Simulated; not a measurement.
# Te: energies, forces and stress near the listed structure

Aim: see how energy, forces, stress and gap of Te answer to random distortions, further strains and shifts, swapped elements, distortions that keep the symmetry. Nothing is relaxed unless a step says so.

Method: DFT PBEsol, scalar-relativistic, plane waves, PAW.

### 1 The starting structure

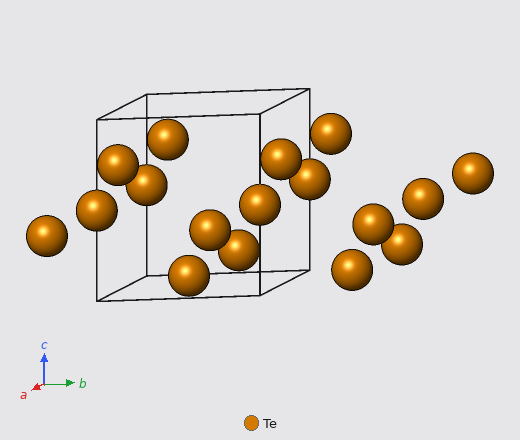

The starting structure, seen slightly off an axis (tellurium orange). 2×2×1 cells are drawn. The cell drawn here is the conventional one.

Structure file:

```
CELL_PARAMETERS angstrom
2.30590 1.33131 1.69095
-2.30590 1.33131 1.69095
0.00000 -2.66263 1.69095
ATOMIC_POSITIONS crystal
Te 0.50000 0.50000 0.50000
```

The structure comes from the Materials Project (structure only).

### 2 A distortion that keeps the symmetry

Against the listed cell: strain xx, yy, zz, yz, xz, xy = +1.2, +1.2, +4.2, +0.0, +0.0, +0.0 %.

Contents of input.yaml:

```yaml
crystal:
  lattice:
    - [2.333137073, 1.3470373172, 1.7616524783]
    - [-2.333137073, 1.3470373172, 1.7616524783]
    - [0.0, -2.6940746342, 1.7616524783]
  atoms:
    - { symbol: Te, position: [0.5, 0.5, 0.5] }
basis:
  ecutwfc: 420
kpoints:
  mp_grid: { grid: [15, 15, 15] }
hamiltonian:
  xc: pbesol
scf:
  occupations: { method: gaussian, width: 0.1 }
output:
  forces: true
  stress: true
  eigenvalues: true
  write_density: true
  write_potential: true
  elf: true
  volumetric_format: npy
```

The run is started by

```console
$ dft run input.yaml --threads 1 --pin off --max-ram 1331MiB --backend cpu --events-out ev --progress --plain --runs-dir out
```

What it wrote, cut to the lines that bear on the results:

```text
Warning: RAYON_NUM_THREADS=1 ignored (pool sized by the plan → 1); use --threads N
[...]
Pseudopotentials: kind: paw
Pseudopotential: Te, paw, valence charge 16, recommended cutoff 420 eV (normal), Te.paw
Functional definition: PBEsol
[...]
Crystal: 1 atoms, lattice volume = 33.219 Å³
Basis set: ecut = 420 eV, 665 PW (Γ), exchange–correlation on 48×48×48 points (8 copies of the dense FFT grid, shifted against one another)
Bands: 12, of which v1, the nominal top of the filled ones, is band 8 counted from 1 (7 counted from 0)
Symmetry: 12 space group operations
Space group: R-3m (ITA 166), of the structure as read, at distance tolerance 3.2e-5 Å
k-points: 344 of 3375
[...]
SCF iter   1: F=—  HF=-6901.473077 eV  |F-HF|=—  |Δ(HF+E_count)|=         —  Δρ=1.52e-3  dr2=3.45e-4  ethr=1.77e-3  ⟨swp⟩=5.2  Hψ=25579  notcnv=0
[...]
SCF iter   6: F=-6901.472221 eV  HF=-6901.472221 eV  |F-HF|=1.29e-10  |Δ(HF+E_count)|=   1.84e-8  Δρ=1.25e-6  dr2=4.57e-10  ethr=8.01e-11  ⟨swp⟩=6.7  Hψ=24382  notcnv=0
[...]
SCF converged after 6 iterations
Free energy (F): -6901.472221 eV
[...]
E sigma→0 (E₀):  -6901.470904 eV
Entropy (-TS):   -0.002634 eV (-2.634 meV/atom)
Fermi energy:    8.921589 eV
[...]
--- Forces (eV/Å), atoms counted from 1 ---
  atom   1  Te    -0.00000000     0.00000000     0.00000000
[...]
--- Stress (GPa, compression-positive) ---
       -3.576115      -0.000000      -0.000000
       -0.000000      -3.576115       0.000000
       -0.000000       0.000000      -2.921645
  P = ⅓ Tr σ = -3.3580 GPa (-33.580 kbar)
--- Band table (eV; the first three rows and the last of 344) ---
  k-point 0: bands = ["-28.3157", "-28.3157", "-28.2644", "-28.2644", "-28.2479", "-4.5290", "9.9317", "10.2588", "10.2588", "15.1676", "15.1676", "15.2411"]
[...]
```

Run time: 19 s. Hardware: 1 thread of an x86-64 CPU, shared host; peak memory 0.41 GiB.

The maps below are laid out on this run's own conventional cell (a, b, c = 4.666, 4.666, 5.285 Å).

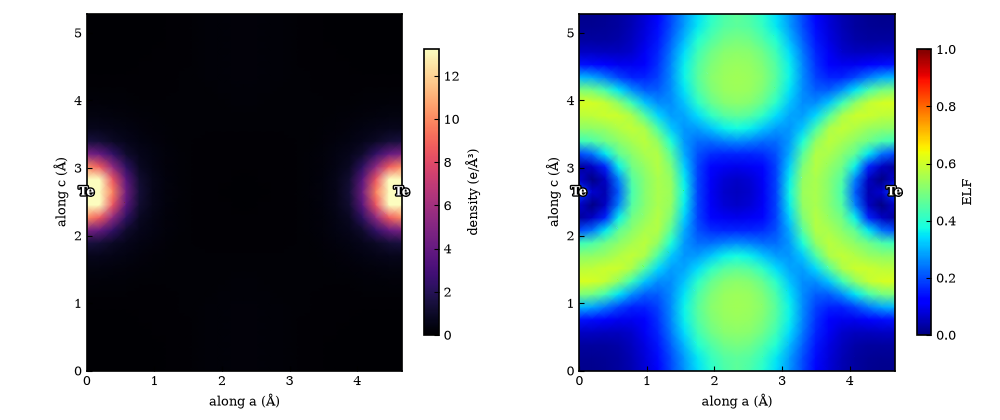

Density (left) and ELF (right) in a lattice plane of the grid's cell (edges 4.67 and 5.28 Å, at 0.000 of the third edge), which holds Te. Only atoms in the plane are labelled; the density scale stops at 13.24 e/Å³. Both are smooth fields of the valence electrons: close to the nuclei they are not physical.

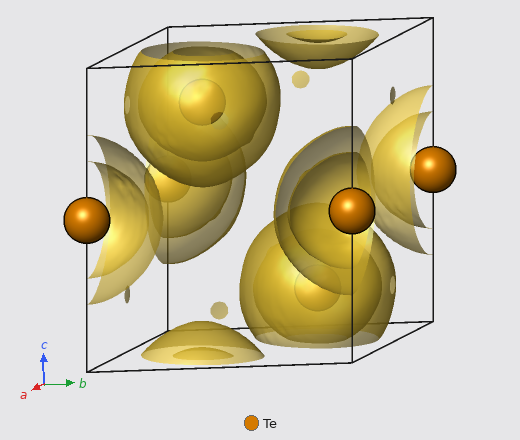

Surface of ELF = 0.54, drawn in one cell.

Outside the cores ELF peaks at 0.61 beside Te, off the lines to its neighbours, 1.3 Å from Te; 0.60 on the Te–Te line, 1.2 Å from Te.

### 3 Changing settings: occupations.method tetrahedron, width left out

input.yaml: that of step 2 with these lines changed.

```diff
@@ -14,10 +14,6 @@
 scf:
-  occupations: { method: gaussian, width: 0.1 }
+  occupations: { method: tetrahedron }
 output:
   forces: true
+  eigenvalues: true
   stress: true
-  eigenvalues: true
-  write_density: true
-  write_potential: true
-  elf: true
-  volumetric_format: npy
```

The run is started by

```console
$ dft run input.yaml --threads 1 --pin off --max-ram 1331MiB --backend cpu --events-out ev --progress --plain --runs-dir out
```

What it wrote, cut to the lines that bear on the results:

```text
Warning: output.forces, output.stress, relax.cell or npt_langevin: where a Kohn–Sham band that disperses or a degenerate level is filled in part under the method tetrahedron, the forces or the stress that this run publishes need not agree with its energy (scf.occupations.method in the [...]
Warning: RAYON_NUM_THREADS=1 ignored (pool sized by the plan → 1); use --threads N
[...]
[... 3 set-up lines as earlier in the session ...]
[...]
Crystal: 1 atoms, lattice volume = 33.219 Å³
Basis set: ecut = 420 eV, 665 PW (Γ), exchange–correlation on 48×48×48 points (8 copies of the dense FFT grid, shifted against one another)
Bands: 12, of which v1, the nominal top of the filled ones, is band 8 counted from 1 (7 counted from 0)
[... 2 set-up lines as earlier in the session ...]
k-points: 344 of 3375
[...]
SCF iter   1: F=—  HF=-6901.466483 eV  |F-HF|=—  |Δ(HF+E_count)|=         —  Δρ=1.54e-3  dr2=3.54e-4  ethr=1.77e-3  ⟨swp⟩=6.1  Hψ=27097  notcnv=0
[...]
SCF iter   5: F=-6901.465613 eV  HF=-6901.465613 eV  |F-HF|=1.70e-8  |Δ(HF+E_count)|=   2.22e-7  Δρ=8.38e-6  dr2=1.77e-8  ethr=6.25e-10  ⟨swp⟩=5.4  Hψ=15171  notcnv=0
[...]
SCF converged after 5 iterations
Stability not checked: this state was not tested for a lower state beside it, because cold or Methfessel-Paxton smearing, or corrected tetrahedra, fill the levels in a way that the test cannot read (fill_not_monotonic; see scf.lower_state_search)
Free energy (F): -6901.465613 eV
[...]
E sigma→0 (E₀):  -6901.465613 eV
Entropy (-TS):   -0.000014 eV (-0.014 meV/atom)
Fermi energy:    8.946309 eV
[...]
--- Forces (eV/Å), atoms counted from 1 ---
  atom   1  Te     0.00000000    -0.00000000     0.00000000
[...]
--- Stress (GPa, compression-positive) ---
       -3.481908      -0.000000       0.000000
       -0.000000      -3.481908       0.000000
        0.000000       0.000000      -2.974543
  P = ⅓ Tr σ = -3.3128 GPa (-33.128 kbar)
--- Band table (eV; the first three rows and the last of 344) ---
  k-point 0: bands = ["-28.3145", "-28.3145", "-28.2631", "-28.2631", "-28.2448", "-4.5284", "9.9342", "10.2584", "10.2584", "15.1678", "15.1678", "15.2415"]
[...]
```

Wall time 13 s (1 thread of an x86-64 CPU, shared host); peak memory 0.42 GiB.

```tsv
run	ending	energy change	pressure (GPa)	gap (eV)	force (eV/Å)	cycles	time
step 2	converged	0	-3.4	0.00	0.00	6	19 s
variant	converged	+5.3 meV/atom (σ→0)	-3.3	0.00	0.00	5	13 s
```

Changing the smearing moves the energy by +5.3 meV/atom (σ→0 values).

### 4 A change within the space group

The change: strain xx, yy, zz, yz, xz, xy = -2.5, -2.5, -5.5, +0.0, +0.0, +0.0 %.

Contents of input.yaml:

```yaml
crystal:
  lattice:
    - [2.2484873246, 1.2981647621, 1.5981203456]
    - [-2.2484873246, 1.2981647621, 1.5981203456]
    - [0.0, -2.5963295242, 1.5981203456]
  atoms:
    - { symbol: Te, position: [0.5, 0.5, 0.5] }
basis:
  ecutwfc: 420
kpoints:
  mp_grid: { grid: [15, 15, 15] }
hamiltonian:
  xc: pbesol
scf:
  occupations: { method: gaussian, width: 0.1 }
output:
  forces: true
  stress: true
  eigenvalues: true
```

The run is started by

```console
$ dft run input.yaml --threads 1 --pin off --max-ram 1331MiB --backend cpu --events-out ev --progress --plain --runs-dir out
```

What it wrote, cut to the lines that bear on the results:

```text
Warning: RAYON_NUM_THREADS=1 ignored (pool sized by the plan → 1); use --threads N
[...]
[... 3 set-up lines as earlier in the session ...]
[...]
Crystal: 1 atoms, lattice volume = 27.989 Å³
Basis set: ecut = 420 eV, 539 PW (Γ), exchange–correlation on 48×48×48 points (8 copies of the dense FFT grid, shifted against one another)
Bands: 12, of which v1, the nominal top of the filled ones, is band 8 counted from 1 (7 counted from 0)
[... 1 set-up line as earlier in the session ...]
Space group: R-3m (ITA 166), of the structure as read, at distance tolerance 3.0e-5 Å
k-points: 344 of 3375
[...]
SCF iter   1: F=—  HF=-6901.438465 eV  |F-HF|=—  |Δ(HF+E_count)|=         —  Δρ=1.89e-3  dr2=3.71e-4  ethr=1.77e-3  ⟨swp⟩=5.2  Hψ=24948  notcnv=0
[...]
SCF iter   6: F=-6901.437575 eV  HF=-6901.437575 eV  |F-HF|=1.30e-7  |Δ(HF+E_count)|=   8.28e-8  Δρ=1.97e-5  dr2=7.70e-8  ethr=2.01e-10  ⟨swp⟩=3.7  Hψ=17538  notcnv=0
[...]
SCF converged after 6 iterations
Free energy (F): -6901.437575 eV
[...]
E sigma→0 (E₀):  -6901.436372 eV
Entropy (-TS):   -0.002406 eV (-2.406 meV/atom)
Fermi energy:    11.795000 eV
[...]
--- Forces (eV/Å), atoms counted from 1 ---
  atom   1  Te     0.00000000     0.00000000     0.00000000
[...]
--- Stress (GPa, compression-positive) ---
        7.703499       0.000000      -0.000000
        0.000000       7.703499       0.000000
        0.000000       0.000000       5.912704
  P = ⅓ Tr σ = 7.1066 GPa (71.066 kbar)
--- Band table (eV; the first three rows and the last of 344) ---
  k-point 0: bands = ["-25.7559", "-25.7559", "-25.6537", "-25.6537", "-25.6270", "-3.0245", "12.8968", "13.5399", "13.5399", "18.0103", "18.0103", "18.9519"]
[...]
```

It took 12 s on 1 thread of an x86-64 CPU, shared host; peak memory 0.41 GiB.

### 5 One element swapped, cell strained: Te → S, first probe

Against the listed cell: S takes all sites of Te, and lengths are scaled by 0.857 as a first guess of the size; strain xx, yy, zz, yz, xz, xy = +2.6, +2.6, +8.6, +0.0, +0.0, +0.0 %.

Contents of input.yaml:

```yaml
crystal:
  lattice:
    - [2.0260334242, 1.1697309428, 1.5726205431]
    - [-2.0260334242, 1.1697309428, 1.5726205431]
    - [0.0, -2.3394618856, 1.5726205431]
  atoms:
    - { symbol: S, position: [0.5, 0.5, 0.5] }
basis:
  ecutwfc: 420
kpoints:
  mp_grid: { grid: [6, 6, 6] }
hamiltonian:
  xc: pbesol
scf:
  occupations: { method: gaussian, width: 0.1 }
output:
  forces: true
  stress: true
  eigenvalues: true
```

The run is started by

```console
$ dft run input.yaml --threads 1 --pin off --max-ram 1331MiB --backend cpu --events-out ev --progress --plain --runs-dir out
```

What it wrote, cut to the lines that bear on the results:

```text
[...]
SCF converged after 6 iterations
Free energy (F): -883.960477 eV
[...]
E sigma→0 (E₀):  -883.957582 eV
Entropy (-TS):   -0.005790 eV (-5.790 meV/atom)
Fermi energy:    4.494299 eV
[...]
--- Forces (eV/Å), atoms counted from 1 ---
  atom   1  S      0.00000000    -0.00000000     0.00000000
[...]
--- Stress (GPa, compression-positive) ---
      -15.438762      -0.000000      -0.000000
        0.000000     -15.438762       0.000000
        0.000000       0.000000     -14.910787
  P = ⅓ Tr σ = -15.2628 GPa (-152.628 kbar)
--- Band table (eV; the first three rows and the last of 32) ---
  k-point 0: bands = ["-10.0456", "5.4960", "5.6968", "5.6968", "12.6180", "12.6180", "12.9285"]
[...]
```

Run time: 1.2 s. Hardware: 1 thread of an x86-64 CPU, shared host; peak memory 0.27 GiB.

### 6 Substitution of an element, cell strained: Te → S

input.yaml: that of step 5 with these lines changed.

```diff
@@ -10,3 +10,3 @@
 kpoints:
-  mp_grid: { grid: [6, 6, 6] }
+  mp_grid: { grid: [15, 15, 15] }
 hamiltonian:
@@ -19 +19,2 @@
   eigenvalues: true
+  populations: true
```

The run is started by

```console
$ dft run input.yaml --threads 1 --pin off --max-ram 1331MiB --backend cpu --events-out ev --progress --plain --runs-dir out
```

What it wrote, cut to the lines that bear on the results:

```text
Warning: RAYON_NUM_THREADS=1 ignored (pool sized by the plan → 1); use --threads N
[...]
[... 1 set-up line as earlier in the session ...]
Pseudopotential: S, paw, valence charge 6, recommended cutoff 420 eV (normal), S.paw
[... 1 set-up line as earlier in the session ...]
[...]
Crystal: 1 atoms, lattice volume = 22.362 Å³
Basis set: ecut = 420 eV, 455 PW (Γ), exchange–correlation on 40×40×40 points (8 copies of the dense FFT grid, shifted against one another)
Bands: 7, of which v1, the nominal top of the filled ones, is band 3 counted from 1 (2 counted from 0)
[... 1 set-up line as earlier in the session ...]
Space group: R-3m (ITA 166), of the structure as read, at distance tolerance 2.8e-5 Å
k-points: 344 of 3375
[...]
SCF iter   1: F=—  HF=-884.106734 eV  |F-HF|=—  |Δ(HF+E_count)|=         —  Δρ=3.09e-3  dr2=2.33e-3  ethr=1.77e-3  ⟨swp⟩=7.1  Hψ=21538  notcnv=0
[...]
SCF iter   6: F=-884.106128 eV  HF=-884.106128 eV  |F-HF|=6.22e-10  |Δ(HF+E_count)|=   4.32e-8  Δρ=1.97e-6  dr2=1.24e-9  ethr=1.67e-9  ⟨swp⟩=4.6  Hψ=7618  notcnv=0
[...]
SCF converged after 6 iterations
Free energy (F): -884.106128 eV
[...]
E sigma→0 (E₀):  -884.104575 eV
Entropy (-TS):   -0.003107 eV (-3.107 meV/atom)
Fermi energy:    4.507435 eV
[...]
--- Forces (eV/Å), atoms counted from 1 ---
  atom   1  S      0.00000000     0.00000000    -0.00000000
[...]
--- Stress (GPa, compression-positive) ---
      -16.301638       0.000000       0.000000
        0.000000     -16.301638       0.000000
        0.000000       0.000000     -14.172379
  P = ⅓ Tr σ = -15.5919 GPa (-155.919 kbar)
--- Band table (eV; the first three rows and the last of 344) ---
  k-point 0: bands = ["-10.0380", "5.4996", "5.7074", "5.7074", "12.6228", "12.6228", "12.9377"]
[...]
--- Löwdin populations: 1 site ---
  site symbol       q [e]
     0      S      5.9688
  spilling = 0.005194 (of n_electrons = 6.000000)
```

It took 8.8 s on 1 thread of an x86-64 CPU, shared host; peak memory 0.34 GiB.

Site by site:

```tsv
atom	Löwdin electrons
S1	5.97
```

### 7 A change within the space group

What differs from the listed cell: strain xx, yy, zz, yz, xz, xy = +2.9, +2.9, +1.4, +0.0, +0.0, +0.0 %.

Contents of input.yaml:

```yaml
crystal:
  lattice:
    - [2.3734442809, 1.3703086945, 1.7151174323]
    - [-2.3734442809, 1.3703086945, 1.7151174323]
    - [0.0, -2.7406173889, 1.7151174323]
  atoms:
    - { symbol: Te, position: [0.5, 0.5, 0.5] }
basis:
  ecutwfc: 420
kpoints:
  mp_grid: { grid: [15, 15, 15] }
hamiltonian:
  xc: pbesol
scf:
  occupations: { method: gaussian, width: 0.1 }
output:
  forces: true
  stress: true
  eigenvalues: true
```

The run is started by

```console
$ dft run input.yaml --threads 1 --pin off --max-ram 1331MiB --backend cpu --events-out ev --progress --plain --runs-dir out
```

What it wrote, cut to the lines that bear on the results:

```text
Warning: RAYON_NUM_THREADS=1 ignored (pool sized by the plan → 1); use --threads N
[...]
[... 3 set-up lines as earlier in the session ...]
[...]
Crystal: 1 atoms, lattice volume = 33.469 Å³
Basis set: ecut = 420 eV, 659 PW (Γ), exchange–correlation on 48×48×48 points (8 copies of the dense FFT grid, shifted against one another)
Bands: 12, of which v1, the nominal top of the filled ones, is band 8 counted from 1 (7 counted from 0)
[... 2 set-up lines as earlier in the session ...]
k-points: 344 of 3375
[...]
SCF iter   1: F=—  HF=-6901.461756 eV  |F-HF|=—  |Δ(HF+E_count)|=         —  Δρ=1.52e-3  dr2=3.56e-4  ethr=1.77e-3  ⟨swp⟩=5.2  Hψ=25784  notcnv=0
[...]
SCF iter   6: F=-6901.460868 eV  HF=-6901.460868 eV  |F-HF|=1.18e-11  |Δ(HF+E_count)|=   1.34e-8  Δρ=1.31e-6  dr2=5.46e-10  ethr=7.25e-11  ⟨swp⟩=3.1  Hψ=17425  notcnv=0
[...]
SCF converged after 6 iterations
Free energy (F): -6901.460868 eV
[...]
E sigma→0 (E₀):  -6901.459626 eV
Entropy (-TS):   -0.002484 eV (-2.484 meV/atom)
Fermi energy:    8.782586 eV
[...]
--- Forces (eV/Å), atoms counted from 1 ---
  atom   1  Te     0.00000000    -0.00000000    -0.00000000
[...]
--- Stress (GPa, compression-positive) ---
       -4.325407       0.000000       0.000000
        0.000000      -4.325407       0.000000
        0.000000       0.000000      -3.102669
  P = ⅓ Tr σ = -3.9178 GPa (-39.178 kbar)
--- Band table (eV; the first three rows and the last of 344) ---
  k-point 0: bands = ["-28.4289", "-28.4289", "-28.3779", "-28.3779", "-28.3554", "-4.5796", "9.7150", "10.2162", "10.2162", "15.1165", "15.1194", "15.1194"]
[...]
```

It took 13 s on 1 thread of an x86-64 CPU, shared host; peak memory 0.43 GiB.

### 8 Variant: scf.algorithm direct_min, eigensolver.kind davidson

input.yaml: that of step 7 with these lines changed.

```diff
@@ -15,5 +15,7 @@
   occupations: { method: gaussian, width: 0.1 }
+  algorithm: direct_min
+  eigensolver: { kind: davidson }
 output:
   forces: true
+  eigenvalues: true
   stress: true
-  eigenvalues: true
```

The run is started by

```console
$ dft run input.yaml --threads 1 --pin off --max-ram 1331MiB --backend cpu --events-out ev --progress --plain --runs-dir out
```

What it wrote, cut to the lines that bear on the results:

```text
Warning: RAYON_NUM_THREADS=1 ignored (pool sized by the plan → 1); use --threads N
[...]
[... 3 set-up lines as earlier in the session ...]
[...]
Crystal: 1 atoms, lattice volume = 33.469 Å³
Basis set: ecut = 420 eV, 659 PW (Γ), exchange–correlation on 48×48×48 points (8 copies of the dense FFT grid, shifted against one another)
Bands: 12, of which v1, the nominal top of the filled ones, is band 8 counted from 1 (7 counted from 0)
[... 2 set-up lines as earlier in the session ...]
k-points: 344 of 3375
[...]
SCF iter   1: F=—  HF=-6901.461008 eV  |F-HF|=—  |Δ(HF+E_count)|=         —  Δρ=1.69e-3  dr2=5.33e-4  ethr=1.77e-3  ⟨swp⟩=10.9  Hψ=20352  notcnv=0
[...]
SCF converged after 5 iterations
Stability not checked: this state was not tested for a lower state beside it, because a direct minimisation reached the state, and no test of it is asked (direct_minimisation; see scf.lower_state_search)
Free energy (F): -6901.460868 eV
[...]
E sigma→0 (E₀):  -6901.459626 eV
Entropy (-TS):   -0.002484 eV (-2.484 meV/atom)
Fermi energy:    8.782536 eV
[...]
--- Forces (eV/Å), atoms counted from 1 ---
  atom   1  Te     0.00000000     0.00000000     0.00000000
[...]
--- Stress (GPa, compression-positive) ---
       -4.325544       0.000000       0.000000
        0.000000      -4.325544       0.000000
        0.000000       0.000000      -3.102736
  P = ⅓ Tr σ = -3.9179 GPa (-39.179 kbar)
--- Band table (eV; the first three rows and the last of 344) ---
  k-point 0: bands = ["-28.4291", "-28.4291", "-28.3781", "-28.3781", "-28.3556", "-4.5797", "9.7149", "10.2161", "10.2161", "15.1164", "15.1193", "15.1193"]
[...]
```

Run time: 30 s. Hardware: 1 thread of an x86-64 CPU, shared host; peak memory 0.53 GiB.

```tsv
run	ending	energy change	pressure (GPa)	gap (eV)	force (eV/Å)	cycles	time
step 7	converged	0	-3.9	0.00	0.00	6	13 s
variant	converged	0.0 meV/atom	-3.9	0.00	0.00	5	30 s
```

Same state: the changed solver leaves the energy within 0.5 meV/atom. Cost: 5 SCF cycles against 6, 30 s against 13 s.

(Continued in part 2 of 2.)
